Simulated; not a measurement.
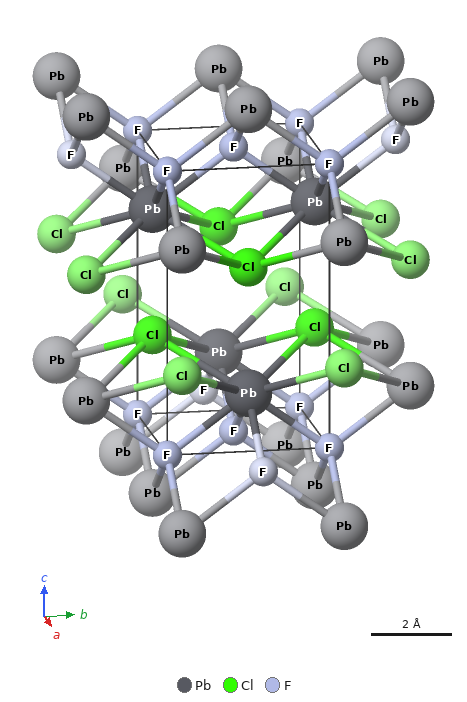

*The input geometry (ball-and-stick view of the cell of the calculation, seen slightly off an axis; neighbours outside the cell are drawn fainter).*

## Single-point calculation, with input and output: PbClF

PbClF (P4/nmm, 6 atoms in the cell), computed with DFT PBE, scalar-relativistic, plane waves, PAW, no spin polarisation.

The structure derives from an entry of the Crystallography Open Database.

## The program's output
```
Engine: dft, aarch64-unknown-linux-gnu
Pseudopotentials: kind: paw
Pseudopotential: Pb, paw, valence charge 14, recommended cutoff 420 eV (normal), Pb.paw
Pseudopotential: Cl, paw, valence charge 7, recommended cutoff 420 eV (normal), Cl.paw
Pseudopotential: F, paw, valence charge 7, recommended cutoff 420 eV (normal), F.paw
Functional definition: PBE
  parameter kappa = 0.804
  parameter beta = 0.06672455060314922
  exchange = pbe_x(kappa = kappa, mu = beta*pi^2/3)
  correlation = pbe_c(beta = beta)
Crystal: 6 atoms, lattice volume = 126.924 Å³
Basis set: ecut = 420 eV, 2465 PW (Γ), exchange–correlation on 60×60×100 points (8 copies of the dense FFT grid, shifted against one another)
Bands: 34, of which v1, the nominal top of the filled ones, is band 28 counted from 1 (27 counted from 0)
Symmetry: 16 space group operations
Space group: P4/nmm (ITA 129), of the structure as read, at distance tolerance 5.0e-5 Å
k-points: 30 of 144
Non-local potential: Pb, projectors of the file, l = 0: 2, l = 1: 2, l = 2: 2, l = 3: 2
Non-local potential: Cl, projectors of the file, l = 0: 2, l = 1: 2, l = 2: 2
Non-local potential: F, projectors of the file, l = 0: 2, l = 1: 2, l = 2: 1
PAW form: soft (Blöchl's): semilocal exchange-correlation on the pseudo side does not see the compensation charge
PAW one-centre angular grid: Pb, 590 points (default); XC on 64 Gauss nodes
PAW one-centre angular grid: Cl, 110 points (default); XC on 64 Gauss nodes
PAW one-centre angular grid: F, 110 points (default); XC on 64 Gauss nodes
Initial density: superposition of atomic densities (neutral atoms: chi_scale 0, normalization atom), corrected by the library's trained network
Initial wavefunctions: pseudopotential atomic-orbital guess
Functional: x = pbe(κ = 0.804, μ = 0.2195149727645171), c = pbe(β = 0.06672455060314922)
SCF iter   1: F=—  HF=-27593.755684 eV  |F-HF|=—  |Δ(HF+E_count)|=         —  Δρ=8.01e-4  dr2=2.90e-4  ethr=1.77e-3  ⟨swp⟩=7.6  Hψ=4523  notcnv=0
preconditioner: auto → Resta (q_TF=auto, 2.380 Å⁻¹)  ε∞=3.8  [insulator: Δε(μ)=3.453 eV  Ē_g=14.659 eV  σ=0.010 eV  W_gap=1.00  n_scr=36 (ndim 8)  ℏωp=24.7 eV  f_vac=0.014  D(μ)=0.00/eV (n_scr^D=0)  ε∞_Penn≈3.8]
SCF iter   2: F=—  HF=-27593.757835 eV  |F-HF|=—  |Δ(HF+E_count)|=   2.15e-3  Δρ=4.43e-4  dr2=9.70e-5  ethr=5.17e-7  ⟨swp⟩=3.0  Hψ=2468  notcnv=0  defer=47
SCF iter   3: F=—  HF=-27593.758212 eV  |F-HF|=—  |Δ(HF+E_count)|=   3.78e-4  Δρ=8.48e-5  dr2=9.71e-6  ethr=1.73e-7  ⟨swp⟩=2.0  Hψ=1865  notcnv=0  defer=47
SCF iter   4: F=—  HF=-27593.758217 eV  |F-HF|=—  |Δ(HF+E_count)|=   4.38e-6  Δρ=5.11e-5  dr2=1.92e-6  ethr=1.73e-8  ⟨swp⟩=2.0  Hψ=1807  notcnv=0  defer=47
SCF iter   5: F=—  HF=-27593.758217 eV  |F-HF|=—  |Δ(HF+E_count)|=   4.02e-7  Δρ=1.27e-5  dr2=1.68e-7  ethr=3.43e-9  ⟨swp⟩=2.0  Hψ=1776  notcnv=0  defer=47
SCF iter   6: F=-27593.758217 eV  HF=-27593.758217 eV  |F-HF|=3.90e-8  |Δ(HF+E_count)|=   1.70e-7  Δρ=4.71e-6  dr2=2.47e-8  ethr=1.79e-10  ⟨swp⟩=7.9  Hψ=3907  notcnv=0
SCF 1 converged in 6 iterations: F = -27593.758217 eV  dr2 = 2.47e-8
  greatest PAW one-centre occupation: 0.983 electrons in one spin orbital (limit 2), on the Pb atom at site 1 (counted from 0), in its partial waves of l = 2
NSCF: frozen V_eff on 40 k-points
NSCF: frozen V_eff on 40 k-points
NSCF: frozen V_eff on 40 k-points
NSCF: frozen V_eff on 40 k-points
NSCF: frozen V_eff on 5 k-points
NSCF: frozen V_eff on 5 k-points
NSCF: frozen V_eff on 16 k-points
NSCF: frozen V_eff on 5 k-points
NSCF: frozen V_eff on 5 k-points
NSCF: frozen V_eff on 5 k-points
NSCF: frozen V_eff on 3 k-points
SCF converged after 6 iterations
Free energy (F): -27593.758217 eV
Harris-Foulkes:  -27593.758217 eV  (|F-HF|=3.90e-8)
Internal energy: -27593.758217 eV  (E = F + TS)
E sigma→0 (E₀):  -27593.758217 eV
Fermi energy:    6.856264 eV
--- Per-component energies (eV) ---
  E_band       = -220.311279
  E_kinetic    = 1304.183650
  E_local      = -4222.570131  (includes V_loc(G=0)·N_el)
  E_nonlocal   = 903.961992
  E_hartree    = 1644.486110
  E_xc         = -816.717095
  E_vxc        = -714.359075  (∫ρ·V_xc dr)
  E_paw        = -22522.109968  (= ΣΔE_a)
  E_vpaw       = -780.504759  (= ΣTr[D̂ρ^β])
  E_aug_tail   = 0.004384  (compensation charges beyond the density's cutoff)
  E_ewald      = -3884.997158
  E_smearing   = -0.000000  (= −TS)
  E_closure    = 0.000000  (closes the sum)
  Σ components = -27593.758217   (vs F -27593.758217, Δ=0.00e0)
--- Forces (eV/Å), atoms counted from 1 ---
  atom   1  Pb     0.00000000     0.00000000    -0.00110639
  atom   2  Pb    -0.00000000     0.00000000     0.00110639
  atom   3  Cl    -0.00000000     0.00000000    -0.00036327
  atom   4  Cl     0.00000000     0.00000000     0.00036327
  atom   5  F      0.00000000     0.00000000    -0.00000000
  atom   6  F     -0.00000000     0.00000000     0.00000000
  max |Σ_I F_I| component: 1.38e-17 eV/Å
--- Stress (GPa, compression-positive) ---
       -0.006384      -0.000000      -0.000000
       -0.000000      -0.006384       0.000000
       -0.000000       0.000000       0.013600
  P = ⅓ Tr σ = 0.0003 GPa (0.003 kbar)
--- Band table (eV; the first three rows and the last of 30) ---
  k-point 0: bands = ["-16.3216", "-15.9291", "-9.9905", "-9.9845", "-9.9609", "-9.9609", "-9.9494", "-9.9177", "-9.9177", "-9.9175", "-9.9070", "-9.8696", "-8.1163", "-7.6484", "-1.4371", "-0.0635", "1.5049", "1.5049", "2.5825", "2.9322", "2.9322", "3.3994", "3.4690", "3.8147", "3.8147", "4.2580", "4.2580", "4.9051", "9.4284", "10.4687", "11.5319", "11.5319", "12.3697", "12.3697"]
  k-point 1: bands = ["-16.3215", "-15.9291", "-9.9848", "-9.9837", "-9.9597", "-9.9597", "-9.9547", "-9.9189", "-9.9189", "-9.9174", "-9.9071", "-9.8694", "-8.1262", "-7.6431", "-1.3137", "-0.2659", "1.5200", "1.5200", "2.5822", "2.9306", "2.9306", "3.1486", "3.7039", "3.7039", "3.9004", "4.3568", "4.3568", "5.0223", "8.9778", "10.2812", "11.6439", "11.6439", "12.2476", "12.2476"]
  k-point 2: bands = ["-16.3214", "-15.9291", "-9.9850", "-9.9689", "-9.9680", "-9.9585", "-9.9585", "-9.9201", "-9.9201", "-9.9172", "-9.9073", "-9.8692", "-8.1358", "-7.6380", "-1.1261", "-0.5259", "1.5354", "1.5354", "2.5815", "2.9285", "2.9285", "3.0539", "3.6188", "3.6188", "4.1992", "4.4298", "4.4298", "5.1306", "8.5819", "10.0598", "11.8616", "11.8616", "12.0195", "12.0195"]
  k-point 29: bands = ["-16.1107", "-16.1107", "-10.0128", "-10.0128", "-9.9308", "-9.9308", "-9.9261", "-9.9261", "-9.8999", "-9.8999", "-9.8515", "-9.8515", "-7.5607", "-7.5607", "-1.3248", "-1.3248", "1.3629", "1.3629", "2.7581", "2.7581", "3.1508", "3.1508", "3.3266", "3.3266", "3.4440", "3.4440", "4.2254", "4.2254", "10.1383", "10.1383", "10.9733", "10.9733", "11.7057", "11.7057"]
```

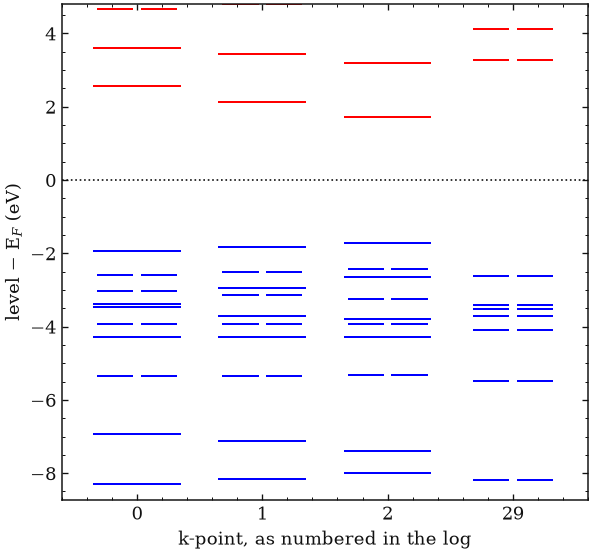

*Kohn–Sham levels near the Fermi level (dotted) at the few k-points that the log prints; levels within 0.02 eV of each other stand side by side.*

Among these points the highest filled and lowest empty levels are 3.45 eV apart, which is the gap on the mesh.

The run was set up as follows.

## The input
```yaml
crystal:
  lattice:
    - [4.1465833883, 0.0, 0.0]
    - [0.0, 4.1465833883, 0.0]
    - [0.0, 0.0, 7.3817977517]
  atoms:
    - { symbol: Pb, position: [0.0, 0.5, 0.204982202] }
    - { symbol: Pb, position: [0.5, 0.0, 0.795017798] }
    - { symbol: Cl, position: [0.0, 0.5, 0.6485756528] }
    - { symbol: Cl, position: [0.5, 0.0, 0.3514243472] }
    - { symbol: F, position: [0.0, 0.0, 0.0] }
    - { symbol: F, position: [0.5, 0.5, 0.0] }
basis:
  ecutwfc: 420
  xc_grid: 2
kpoints:
  mp_grid: { grid: [6, 6, 4] }
  band_path: { path: [VBM, CBM], npoints: 2 }
hamiltonian:
  xc: pbe
scf:
  occupations: { method: gaussian, width: 0.01 }
output:
  forces: true
  stress: true
  eigenvalues: true
```

Launched with:
```bash
dft run input.yaml --threads 4 --pin off --max-ram 10240MiB --backend cpu --events-out ev --progress --plain --runs-dir out
```

## Results in brief

- outcome: converged
- space group (tolerance 0.01 Å): P4/nmm (129)
- electrons treated: 56
- free energy: −27593.7582 eV
- Fermi energy: 6.856 eV
- gap on the k-point mesh: 3.45 eV
- gap on the band path: 3.45 eV
- pressure: 0.00 GPa
- largest force (length of the vector): 0.001 eV/Å
- hardware: 4 threads of Arm Neoverse V2, 112 GiB of memory available, shared host
- wall time: 7 s (CPU time 25 s)
- peak memory: 0.47 GiB

Spin–orbit coupling is left out, which matters for Pb.
